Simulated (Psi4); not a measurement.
# SO2 (sulfur dioxide): B3LYP/6-31G(d) (spherical functions)

Aim: the vertical ionisation energy of SO2 (sulfur dioxide) at B3LYP/6-31G* (spherical functions), from 2 runs. 

The results are computed with Psi4 1.11.

9 further runs of the same task are left out: 8 that didn't finish, 1 set aside as unsound or not needed.

**Measured values to compare with.**

NIST CCCBDB quotes, for the gas: vertical ionisation energy 12.5 eV; dipole moment 1.63 D.

The runs below are set against these values where they give the same quantity.

### Step 1. The structure to begin with

The species is SO2 (3 atoms), meant as a singlet with charge 0. SMILES: `O=S=O`. The shape is that of a PBE0-D4/def2-TZVP optimisation.

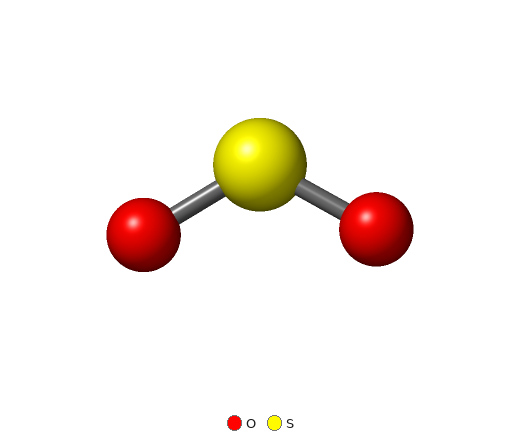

The structure, seen from a chosen angle (oxygen red, sulfur yellow).

### Step 2. The energy at B3LYP/6-31G(d) (spherical functions)

input.inp

```
memory 2200 MB

molecule {
  O     -0.974420     0.645900    -0.459510
  S      0.269520     0.357380     0.186790
  O      0.704900    -1.003280     0.272720
  units angstrom
  symmetry c1
}

set {
  basis                6-31G*
  reference            rks
  puream               true
  e_convergence        1e-09
  d_convergence        1e-08
  scf_type             pk
  dft_radial_points    99
  dft_spherical_points 590
}

e, wfn = energy("b3lyp", return_wfn=True)
oeprop(wfn, "MAYER_INDICES", "MULLIKEN_CHARGES", "WIBERG_LOWDIN_INDICES")
print_variables()
```

Run with:

```
$ psi4 -i input.inp -o input.out -n 1
```

input.out:

```text
[...]
  Running in c1 symmetry.
[...]
  Nuclear repulsion =  108.393821834018610
[...]
  Multiplicity = 1
[...]
  Nalpha       = 16
  Nbeta        = 16
[...]
    Number of basis functions: 46
[...]
   @RKS iter   1:  -548.33670314888741    2.52894e-01   1.72949e-02 ADIIS/DIIS
[...]
   @RKS iter  10:  -548.57936634132932   -4.13820e-11   7.86696e-09 DIIS
[...]
    Orbital Energies [Eh]
    ---------------------
    Doubly Occupied:
       1A    -89.064968     2A    -19.200978     3A    -19.200977
       4A     -8.118050     5A     -6.081319     6A     -6.081141
       7A     -6.075719     8A     -1.154926     9A     -1.058361
      10A     -0.635214    11A     -0.498245    12A     -0.493963
      13A     -0.491388    14A     -0.370970    15A     -0.356605
      16A     -0.329231
[...]
  @RKS Final Energy:  -548.57936634132932
   => Energetics <=
    Nuclear Repulsion Energy =            108.3938218340186097
    One-Electron Energy =                -970.8126792773828129
    Two-Electron Energy =                 348.4572547342744997
    DFT Exchange-Correlation Energy =     -34.6177636322395301
    Empirical Dispersion Energy =           0.0000000000000000
    VV10 Nonlocal Energy =                  0.0000000000000000
    Total Energy =                       -548.5793663413292052
[...]
 Multipole Moments:
 ------------------------------------------------------------------------------------
     Multipole            Electronic (a.u.)      Nuclear  (a.u.)        Total (a.u.)
 ------------------------------------------------------------------------------------
 L = 1.  Multiply by 2.5417464519 to convert [e a0] to [Debye]
 Dipole X            :          0.4484677            0.0041056            0.4525732
 Dipole Y            :          0.4938999            0.0045215            0.4984213
 Dipole Z            :         -0.0000000            0.0000000           -0.0000000
 Magnitude           :                                                    0.6732357
[...]
  Mulliken Charges: (a.u.)
   Center  Symbol    Alpha    Beta     Spin     Total
       1     O     4.20326  4.20326  0.00000 -0.40653
       2     S     7.59347  7.59347  0.00000  0.81305
       3     O     4.20326  4.20326  0.00000 -0.40653
   Total alpha = 16.00000, Total beta = 16.00000, Total charge = -0.00000
  Mayer Bond Indices:
[...]
```

It took 9.9 s on 1 thread of Intel Xeon at 2.50GHz (Skylake/Cascade Lake), shared host; peak memory 0.41 GiB.

### Step 3. The doublet cation: energy and gradient at UB3LYP/6-31G(d) (spherical functions)

job.in

```
memory 2200 mb

molecule system {
  1 2
  O
  S 1 1.4312
  O 2 1.431201 1 118.89286
  symmetry c1
}

set basis 6-31G*
set reference uks
set puream true
set e_convergence 1e-09
set d_convergence 1e-08
set scf_type pk
set dft_radial_points 99
set dft_spherical_points 590
set maxiter 100

energy_value, wavefunction = gradient("b3lyp", return_wfn=True)
oeprop(wavefunction, "MAYER_INDICES", "LOWDIN_CHARGES", "DIPOLE", title="B3LYP")
```

Run with:

```
$ psi4 job.in job.out -n 1
```

job.out:

```text
[...]
  Running in c1 symmetry.
[...]
  Nuclear repulsion =  108.393819598477336
[...]
  Multiplicity = 2
[...]
  Nalpha       = 16
  Nbeta        = 15
[...]
    Number of basis functions: 46
[...]
   @UKS iter   1:  -547.89638407978634    6.93213e-01   1.57227e-02 ADIIS/DIIS
[...]
   @UKS iter  13:  -548.13114781001957   -3.06954e-12   5.16570e-09 DIIS
[...]
   @S^2 Observed:                7.579849326E-01
[...]
    Orbital Energies [Eh]
    ---------------------
    Alpha Occupied:
       1A    -89.427301     2A    -19.577829     3A    -19.577828
       4A     -8.480164     5A     -6.442283     6A     -6.442142
       7A     -6.440842     8A     -1.512883     9A     -1.420402
      10A     -0.984435    11A     -0.844783    12A     -0.833924
      13A     -0.829045    14A     -0.709556    15A     -0.704109
      16A     -0.695960
    Alpha Virtual:
      17A     -0.454699    18A     -0.251926    19A     -0.230365
      20A     -0.032396    21A      0.026935    22A      0.051756
      23A      0.111855    24A      0.308760    25A      0.312151
[...]
  @UKS Final Energy:  -548.13114781001957
   => Energetics <=
    Nuclear Repulsion Energy =            108.3938195984773358
    One-Electron Energy =                -959.6569227615207183
    Two-Electron Energy =                 337.4093488548189725
    DFT Exchange-Correlation Energy =     -34.2773935017951032
    Empirical Dispersion Energy =           0.0000000000000000
    VV10 Nonlocal Energy =                  0.0000000000000000
    Total Energy =                       -548.1311478100195700
[...]
  -Total Gradient:
     Atom            X                  Y                   Z
    ------   -----------------  -----------------  -----------------
       1        0.021765446133    -0.043564563776    -0.000000000000
       2        0.005842376634     0.003449589524     0.000000000000
       3       -0.027624678806     0.040105024160     0.000000000000
[...]
 Multipole Moments:
 ------------------------------------------------------------------------------------
     Multipole            Electronic (a.u.)      Nuclear  (a.u.)        Total (a.u.)
 ------------------------------------------------------------------------------------
 L = 1.  Multiply by 2.5417464519 to convert [e a0] to [Debye]
 Dipole X            :         -0.5950333           -0.0052594           -0.6002926
 Dipole Y            :         -0.3512523           -0.0031046           -0.3543569
 Dipole Z            :          0.0000000            0.0000000            0.0000000
 Magnitude           :                                                    0.6970797
[...]
```

It took 20 s on 1 thread of Intel Xeon at 2.50GHz (Skylake/Cascade Lake), shared host; peak memory 0.42 GiB.

### Step 4. What came out

Level: B3LYP/6-31G* (spherical functions).

```
                                          quantity          value
                         singlet SO2: total energy  -548.57937 Eh
                        singlet SO2: dipole moment         1.71 D
                          singlet SO2: HOMO energy       -8.96 eV
                          singlet SO2: LUMO energy       -3.32 eV
                        singlet SO2: HOMO–LUMO gap        5.64 eV
                      doublet cation: total energy  -548.13115 Eh
doublet cation: HOMO energy (highest over α and β)      -18.29 eV
 doublet cation: LUMO energy (lowest over α and β)      -15.44 eV
                              doublet cation: ⟨S²⟩          0.758
          doublet cation: largest force on an atom     2.504 eV/Å
vertical ionisation energy (to the doublet cation)      12.197 eV
```

In words: The vertical ionisation energy comes to 12.20 eV (281 kcal/mol). −ε(HOMO) before ionisation, 8.96 eV, is 3.24 eV below this ionisation energy. The measured vertical value is 12.50 eV (NIST CCCBDB): this level is 0.30 eV (2.4 %) too low. Mulliken charges (singlet SO2) run from -0.41 on O1 to +0.81 on S2; they depend strongly on the basis. At B3LYP/6-31G*: The measured dipole moment is 1.63 D (NIST CCCBDB); the computed value is 0.08 D (5 %) too high.
